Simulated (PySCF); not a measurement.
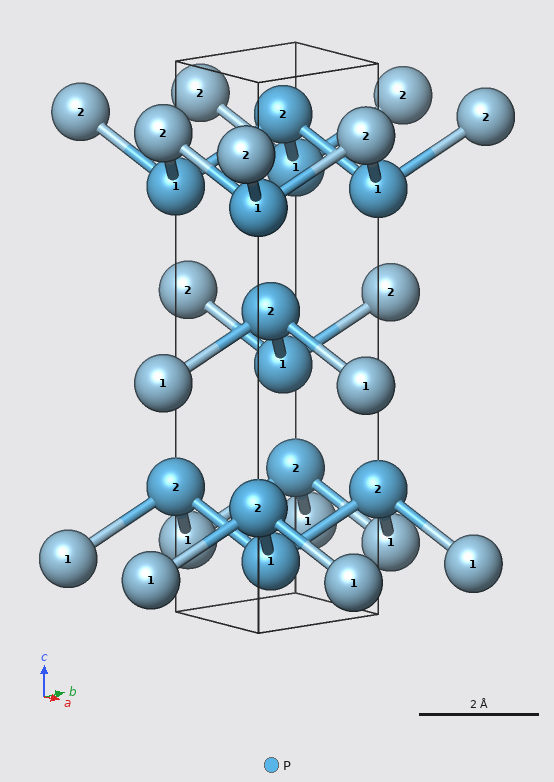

The input geometry (ball-and-stick view of the cell 3 times as large as that of the calculation, set on its symmetry axes, seen slightly off an axis; neighbours outside the cell are drawn fainter; atoms are numbered from 1 in the order of the input). Near neighbours in the crystal (not all of them lie inside the picture): P has 3 P at 2.29 Å.

## P: charges calculation

P (R-3m, 2 atoms in the cell), computed with Kohn-Sham DFT of a periodic cell in Gaussian orbitals, r2SCAN0, DZVP-MOLOPT-MGGA/GTH-MGGA (UZH), no spin polarisation (PySCF 2.14.0).

The structure derives from a Materials Project entry.

Input file:
```python
import json
import numpy as np
from pyscf.pbc import gto, scf, dft, df
from pyscf.pbc.tools import pyscf_ase
import spglib
from ase import Atoms
from ase.io import read

conv = read('P.cif')
a, x, z = spglib.find_primitive((conv.cell[:], conv.get_scaled_positions(), conv.numbers), symprec=1e-4)
atoms = Atoms(z, cell=a, scaled_positions=x, pbc=True)
cell = pyscf_ase.cell_from_ase(atoms)
cell.basis = 'DZVP-MOLOPT-MGGA-GTH-q5'
cell.pseudo = 'GTH-MGGA-q5'
cell.ke_cutoff = 40  # hartree
cell.exp_to_discard = 0.05
cell.precision = 1e-08
cell.space_group_symmetry = True
cell.symmorphic = False
cell.max_memory = 4900  # MB
cell.verbose = 4
cell.build()

res = {}
kpts = cell.make_kpts([3, 3, 3], space_group_symmetry=True, time_reversal_symmetry=True)
cell.space_group_symmetry = False  # the mesh holds the operations; no search on the supercells of the integral code
mf = dft.KRKS(cell, kpts, xc='HYB_MGGA_XC_R2SCAN0', exxdiv='ewald')
mf.conv_tol = 1e-07
mf.max_cycle = 60

atoms.calc = pyscf_ase.PySCF(method=mf)
print('ASE energy = %.8f eV' % atoms.get_potential_energy())
mf = atoms.calc.method_scan
res.update(converged=bool(mf.converged), e_tot=mf.e_tot, nelec=cell.nelectron, nao=cell.nao, mesh=list(map(int, cell.mesh)), a=cell.lattice_vectors().tolist(), coords=cell.atom_coords().tolist(),
           mo_energy=[np.real(x).tolist() for x in mf.mo_energy], mo_occ=[np.real(x).tolist() for x in mf.mo_occ])
res.update(kpts=kpts.kpts_scaled_ibz.tolist(), weights=kpts.weights_ibz.tolist())
res['parts'] = {k: float(np.real(v)) for k, v in mf.scf_summary.items() if np.isscalar(v)}
json.dump(res, open('results.json', 'w'))
if not mf.converged:
    raise SystemExit('SCF not converged')

print('levels (eV)')
for i, kp in enumerate(res['kpts'][:40]):
    print('k %7.4f %7.4f %7.4f  ' % tuple(kp), ' '.join('%.3f' % (x * 27.211386) for x in res['mo_energy'][i][:10]))

mf = mf.to_khf()  # unfold to the whole mesh
kpts = mf.kpts
# Mulliken populations
dm, s = np.asarray(mf.make_rdm1()), np.asarray(mf.get_ovlp())
sites = cell.aoslice_by_atom()[:, 2:]
tot = np.einsum('kij,kji->i', dm, s).real / len(kpts)
res['mulliken'] = [cell.atom_charge(i) - tot[a0:a1].sum() for i, (a0, a1) in enumerate(sites)]
print('Mulliken charges', np.round(res['mulliken'], 5))
res['meta_lowdin'] = mf.mulliken_meta()[1].tolist()
res['done'] = True
json.dump(res, open('results.json', 'w'))
```

File P.cif:
```
data_P
_cell_length_a 3.45145036
_cell_length_b 3.45145036
_cell_length_c 9.38904004
_cell_angle_alpha 90.00000000
_cell_angle_beta 90.00000000
_cell_angle_gamma 120.00000000
_space_group_name_H-M_alt 'R-3m'
_space_group_name_Hall '-R 3 2"'
_space_group_IT_number 166
loop_
_space_group_symop_operation_xyz
'x,y,z'
'-x,-y,-z'
'-y,x-y,z'
'y,-x+y,-z'
'-x+y,-x,z'
'x-y,x,-z'
'y,x,-z'
'-y,-x,z'
'x-y,-y,-z'
'-x+y,y,z'
'-x,-x+y,-z'
'x,x-y,z'
'x+2/3,y+1/3,z+1/3'
'-x+2/3,-y+1/3,-z+1/3'
'-y+2/3,x-y+1/3,z+1/3'
'y+2/3,-x+y+1/3,-z+1/3'
'-x+y+2/3,-x+1/3,z+1/3'
'x-y+2/3,x+1/3,-z+1/3'
'y+2/3,x+1/3,-z+1/3'
'-y+2/3,-x+1/3,z+1/3'
'x-y+2/3,-y+1/3,-z+1/3'
'-x+y+2/3,y+1/3,z+1/3'
'-x+2/3,-x+y+1/3,-z+1/3'
'x+2/3,x-y+1/3,z+1/3'
'x+1/3,y+2/3,z+2/3'
'-x+1/3,-y+2/3,-z+2/3'
'-y+1/3,x-y+2/3,z+2/3'
'y+1/3,-x+y+2/3,-z+2/3'
'-x+y+1/3,-x+2/3,z+2/3'
'x-y+1/3,x+2/3,-z+2/3'
'y+1/3,x+2/3,-z+2/3'
'-y+1/3,-x+2/3,z+2/3'
'x-y+1/3,-y+2/3,-z+2/3'
'-x+y+1/3,y+2/3,z+2/3'
'-x+1/3,-x+y+2/3,-z+2/3'
'x+1/3,x-y+2/3,z+2/3'
loop_
_atom_site_label
_atom_site_type_symbol
_atom_site_symmetry_multiplicity
_atom_site_Wyckoff_symbol
_atom_site_fract_x
_atom_site_fract_y
_atom_site_fract_z
_atom_site_occupancy
P1 P 6 c 0.0000000000 0.0000000000 0.7729197500 1
```

Machine: 2 threads of Intel Xeon @ 2.70GHz, 189 GiB of memory available, shared host.

Launched with:
```bash
OMP_NUM_THREADS=2 python -u run.py > log
```

The program's output:
```
Discarded 0 diffused primitive functions, 0 contracted functions

PySCF version 2.14.0

[INPUT] verbose = 4
[INPUT] num. atoms = 2
[INPUT] num. electrons = 10
[INPUT] charge = 0
[INPUT] spin (= nelec alpha-beta = 2S) = 0
[INPUT] symmetry False subgroup None
[INPUT] Mole.unit = angstrom
[INPUT] Symbol           X                Y                Z      unit          X                Y                Z       unit  Magmom
[INPUT]  1 P     -0.000000000000  -0.000000000000   7.256974480457 AA   -0.000000000000  -0.000000000000  13.713694261021 Bohr   0.0
[INPUT]  2 P     -0.000000000000  -0.000000000000   2.132065559543 AA   -0.000000000000  -0.000000000000   4.029019987154 Bohr   0.0

nuclear repulsion = -14.6697451985081
number of shells = 6
number of NR pGTOs = 72
number of NR cGTOs = 26
basis = DZVP-MOLOPT-MGGA-GTH-q5
ecp = {}
lattice vectors  a1 [3.261147956, 1.882824651, 5.914238083]
                 a2 [-3.261147956, 1.882824651, 5.914238083]
                 a3 [0.000000000, -3.765649301, 5.914238083]
dimension = 3
low_dim_ft_type = None
Cell volume = 217.887
exp_to_discard = 0.05
rcut = 26.736216511015606 (nimgs = [5 5 5])
precision = 1e-08
pseudo = GTH-MGGA-q5
ke_cutoff = 40
    = [21 21 21] mesh (9261 PWs)
[Cell] Point group symbol:  -3m
time reversal: False
k-points in IBZ                         weights
  0:  0.000000,  0.000000,  0.000000    1/27
  1:  0.666667, -0.000000, -0.000000    6/27
  2:  0.666667,  0.333333,  0.000000    6/27
  3:  0.666667,  0.666667, -0.000000    6/27
  4:  0.666667,  0.666667,  0.333333    6/27
  5:  0.666667,  0.666667,  0.666667    2/27
Create scanner for <class 'pyscf.pbc.dft.krks_ksymm.KsymAdaptedKRKS'>
Set new lattice vectors
[[ 1.72572518  0.9963479   3.12968001]
 [-1.72572518  0.9963479   3.12968001]
 [ 0.         -1.99269579  3.12968001]]
New geometry
   1 P     -0.000000000000  -0.000000000000   7.256974480457 AA   -0.000000000000  -0.000000000000  13.713694261021 Bohr
   2 P     -0.000000000000  -0.000000000000   2.132065559543 AA   -0.000000000000  -0.000000000000   4.029019987154 Bohr
Discarded 0 diffused primitive functions, 0 contracted functions
time reversal: False
k-points in IBZ                         weights
  0:  0.000000,  0.000000,  0.000000    1/27
  1: -0.000000, -0.000000,  0.333333    1/27
  2: -0.000000, -0.000000,  0.666667    1/27
  3: -0.000000,  0.333333,  0.000000    1/27
  4: -0.000000,  0.333333,  0.333333    1/27
  5: -0.000000,  0.333333,  0.666667    1/27
  6: -0.000000,  0.666667,  0.000000    1/27
  7: -0.000000,  0.666667,  0.333333    1/27
  8: -0.000000,  0.666667,  0.666667    1/27
  9:  0.333333, -0.000000, -0.000000    1/27
 10:  0.333333, -0.000000,  0.333333    1/27
 11:  0.333333, -0.000000,  0.666667    1/27
 12:  0.333333,  0.333333, -0.000000    1/27
 13:  0.333333,  0.333333,  0.333333    1/27
 14:  0.333333,  0.333333,  0.666667    1/27
 15:  0.333333,  0.666667,  0.000000    1/27
 16:  0.333333,  0.666667,  0.333333    1/27
 17:  0.333333,  0.666667,  0.666667    1/27
 18:  0.666667, -0.000000, -0.000000    1/27
 19:  0.666667, -0.000000,  0.333333    1/27
 20:  0.666667, -0.000000,  0.666667    1/27
 21:  0.666667,  0.333333,  0.000000    1/27
 22:  0.666667,  0.333333,  0.333333    1/27
 23:  0.666667,  0.333333,  0.666667    1/27
 24:  0.666667,  0.666667, -0.000000    1/27
 25:  0.666667,  0.666667,  0.333333    1/27
 26:  0.666667,  0.666667,  0.666667    1/27
time reversal: False
k-points in IBZ                         weights
  0:  0.000000,  0.000000,  0.000000    1/27
  1: -0.000000, -0.000000,  0.333333    1/27
  2: -0.000000, -0.000000,  0.666667    1/27
  3: -0.000000,  0.333333,  0.000000    1/27
  4: -0.000000,  0.333333,  0.333333    1/27
  5: -0.000000,  0.333333,  0.666667    1/27
  6: -0.000000,  0.666667,  0.000000    1/27
  7: -0.000000,  0.666667,  0.333333    1/27
  8: -0.000000,  0.666667,  0.666667    1/27
  9:  0.333333, -0.000000, -0.000000    1/27
 10:  0.333333, -0.000000,  0.333333    1/27
 11:  0.333333, -0.000000,  0.666667    1/27
 12:  0.333333,  0.333333, -0.000000    1/27
 13:  0.333333,  0.333333,  0.333333    1/27
 14:  0.333333,  0.333333,  0.666667    1/27
 15:  0.333333,  0.666667,  0.000000    1/27
 16:  0.333333,  0.666667,  0.333333    1/27
 17:  0.333333,  0.666667,  0.666667    1/27
 18:  0.666667, -0.000000, -0.000000    1/27
 19:  0.666667, -0.000000,  0.333333    1/27
 20:  0.666667, -0.000000,  0.666667    1/27
 21:  0.666667,  0.333333,  0.000000    1/27
 22:  0.666667,  0.333333,  0.333333    1/27
 23:  0.666667,  0.333333,  0.666667    1/27
 24:  0.666667,  0.666667, -0.000000    1/27
 25:  0.666667,  0.666667,  0.333333    1/27
 26:  0.666667,  0.666667,  0.666667    1/27

******** <class 'pyscf.scf.hf.KsymAdaptedKRKS_Scanner'> ********
method = KsymAdaptedKRKS_Scanner
initial guess = minao
damping factor = 0
level_shift factor = 0
DIIS = <class 'pyscf.scf.diis.CDIIS'>
diis_start_cycle = 1
diis_space = 8
diis_damp = 0
SCF conv_tol = 1e-07
SCF conv_tol_grad = None
SCF max_cycles = 60
direct_scf = True
direct_scf_tol = 1e-13

******** PBC SCF flags ********
N kpts (BZ) = 27
N kpts (IBZ) = 27
Exchange divergence treatment (exxdiv) = ewald
    madelung (= occupied orbital energy shift) = 0.1597203563003313
    Total energy shift due to Ewald probe charge = -1/2 * Nelec*madelung = -0.798601781502
DF object = <pyscf.pbc.df.fft.FFTDF object>
XC functionals = HYB_MGGA_XC_R2SCAN0
small_rho_cutoff = 0
Uniform grid, mesh = [21 21 21]
Set gradient conv threshold to 0.000316228
nelec by numeric integration = 9.999994559693167
init E= -13.306115352115
  HOMO = 0.406891885953  LUMO = 0.41386601095  gap/eV = 0.18978
nelec by numeric integration = 9.999999999999943
cycle= 1 E= -13.1415165093846  delta_E= 0.165  |g|= 0.19  |ddm|= 16.8
  HOMO = 0.376941680031  LUMO = 0.420538838264  gap/eV = 1.18634
nelec by numeric integration = 9.999999999999943
cycle= 2 E= -13.1424184940353  delta_E= -0.000902  |g|= 0.0389  |ddm|= 0.644
  HOMO = 0.380174598017  LUMO = 0.421951538971  gap/eV = 1.13681
nelec by numeric integration = 9.999999999999943
cycle= 3 E= -13.142466304513  delta_E= -4.78e-05  |g|= 0.0169  |ddm|= 0.364
  HOMO = 0.379813267737  LUMO = 0.422090390499  gap/eV = 1.15042
nelec by numeric integration = 9.999999999999943
cycle= 4 E= -13.1424729418867  delta_E= -6.64e-06  |g|= 0.0018  |ddm|= 0.069
  HOMO = 0.379840510887  LUMO = 0.422104557107  gap/eV = 1.15006
nelec by numeric integration = 9.999999999999943
cycle= 5 E= -13.1424734251092  delta_E= -4.83e-07  |g|= 0.000496  |ddm|= 0.0461
  HOMO = 0.379843590512  LUMO = 0.422111538141  gap/eV = 1.15017
nelec by numeric integration = 9.999999999999943
cycle= 6 E= -13.1424734457812  delta_E= -2.07e-08  |g|= 3.16e-05  |ddm|= 0.0105
  HOMO = 0.379842543921  LUMO = 0.42211070161  gap/eV = 1.15018
nelec by numeric integration = 9.999999999999943
Extra cycle  E= -13.1424734458796  delta_E= -9.84e-11  |g|= 7.98e-06  |ddm|= 0.000534
converged SCF energy = -13.1424734458796
ASE energy = -357.62491819 eV
levels (eV)
k  0.0000  0.0000  0.0000   -9.094 5.761 5.952 6.279 6.279 12.884 14.286 14.286 20.139 20.139
k -0.0000 -0.0000  0.3333   -7.110 -1.171 5.449 5.660 8.651 11.848 12.199 12.199 21.261 22.013
k -0.0000 -0.0000  0.6667   -7.110 -1.171 5.449 5.660 8.651 11.848 12.199 12.199 21.261 22.013
k -0.0000  0.3333  0.0000   -7.110 -1.171 5.449 5.660 8.651 11.848 12.199 12.199 21.261 22.013
k -0.0000  0.3333  0.3333   -6.688 0.295 2.697 3.959 4.909 12.863 16.949 16.984 20.702 21.310
k -0.0000  0.3333  0.6667   -3.935 -3.478 0.916 4.767 5.463 13.693 14.759 18.499 19.482 21.531
k -0.0000  0.6667  0.0000   -7.110 -1.171 5.449 5.660 8.651 11.848 12.199 12.199 21.261 22.013
k -0.0000  0.6667  0.3333   -3.935 -3.478 0.916 4.767 5.463 13.693 14.759 18.499 19.482 21.531
k -0.0000  0.6667  0.6667   -6.688 0.295 2.697 3.959 4.909 12.863 16.949 16.984 20.702 21.310
k  0.3333 -0.0000 -0.0000   -7.110 -1.171 5.449 5.660 8.651 11.848 12.199 12.199 21.261 22.013
k  0.3333 -0.0000  0.3333   -6.688 0.295 2.697 3.959 4.909 12.863 16.949 16.984 20.702 21.310
k  0.3333 -0.0000  0.6667   -3.935 -3.478 0.916 4.767 5.463 13.693 14.759 18.499 19.482 21.531
k  0.3333  0.3333 -0.0000   -6.688 0.295 2.697 3.959 4.909 12.863 16.949 16.984 20.702 21.310
k  0.3333  0.3333  0.3333   -7.710 -1.252 6.349 6.349 10.336 11.486 11.486 13.430 22.187 22.187
k  0.3333  0.3333  0.6667   -5.366 -2.131 0.892 4.489 6.880 13.739 14.167 18.612 21.839 22.232
k  0.3333  0.6667  0.0000   -3.935 -3.478 0.916 4.767 5.463 13.693 14.759 18.499 19.482 21.531
k  0.3333  0.6667  0.3333   -5.366 -2.131 0.892 4.489 6.880 13.739 14.167 18.612 21.839 22.232
k  0.3333  0.6667  0.6667   -5.366 -2.131 0.892 4.489 6.880 13.739 14.167 18.612 21.839 22.232
k  0.6667 -0.0000 -0.0000   -7.110 -1.171 5.449 5.660 8.651 11.848 12.199 12.199 21.261 22.013
k  0.6667 -0.0000  0.3333   -3.935 -3.478 0.916 4.767 5.463 13.693 14.759 18.499 19.482 21.531
k  0.6667 -0.0000  0.6667   -6.688 0.295 2.697 3.959 4.909 12.863 16.949 16.984 20.702 21.310
k  0.6667  0.3333  0.0000   -3.935 -3.478 0.916 4.767 5.463 13.693 14.759 18.499 19.482 21.531
k  0.6667  0.3333  0.3333   -5.366 -2.131 0.892 4.489 6.880 13.739 14.167 18.612 21.839 22.232
k  0.6667  0.3333  0.6667   -5.366 -2.131 0.892 4.489 6.880 13.739 14.167 18.612 21.839 22.232
k  0.6667  0.6667 -0.0000   -6.688 0.295 2.697 3.959 4.909 12.863 16.949 16.984 20.702 21.310
k  0.6667  0.6667  0.3333   -5.366 -2.131 0.892 4.489 6.880 13.739 14.167 18.612 21.839 22.232
k  0.6667  0.6667  0.6667   -7.710 -1.252 6.349 6.349 10.336 11.486 11.486 13.430 22.187 22.187
Mulliken charges [ 0. -0.]
 ** Mulliken pop on meta-lowdin orthogonal AOs **
 ** Mulliken pop  **
pop of  0 P 3s            1.69696
pop of  0 P 4s            0.00247
pop of  0 P 3px           1.01679
pop of  0 P 3py           1.01679
pop of  0 P 3pz           1.20456
pop of  0 P 4px           0.00252
pop of  0 P 4py           0.00252
pop of  0 P 4pz           0.00488
pop of  0 P 3dxy          0.01016
pop of  0 P 3dyz          0.01198
pop of  0 P 3dz^2         0.00824
pop of  0 P 3dxz          0.01198
pop of  0 P 3dx2-y2       0.01016
pop of  1 P 3s            1.69696
pop of  1 P 4s            0.00247
pop of  1 P 3px           1.01679
pop of  1 P 3py           1.01679
pop of  1 P 3pz           1.20456
pop of  1 P 4px           0.00252
pop of  1 P 4py           0.00252
pop of  1 P 4pz           0.00488
pop of  1 P 3dxy          0.01016
pop of  1 P 3dyz          0.01198
pop of  1 P 3dz^2         0.00824
pop of  1 P 3dxz          0.01198
pop of  1 P 3dx2-y2       0.01016
 ** Mulliken atomic charges  **
charge of    0P =     -0.00000
charge of    1P =     -0.00000
```

Results in brief:

```json
{"quantity": "outcome", "value": "converged"}
{"quantity": "space group (tolerance 0.01 Å)", "value": "R-3m (166)"}
{"quantity": "electrons treated", "value": "10"}
{"quantity": "free energy", "value": "−357.6249 eV"}
{"quantity": "total energy", "value": "−357.6249 eV"}
{"quantity": "Fermi energy", "value": "10.336 eV"}
{"quantity": "gap on the k-point mesh", "value": "1.15 eV"}
{"quantity": "wall time", "value": "7.8 min (CPU time 12 min)"}
{"quantity": "peak memory", "value": "0.54 GiB"}
```

The k-point mesh is coarse for a cell of this size, so the results may not be converged.
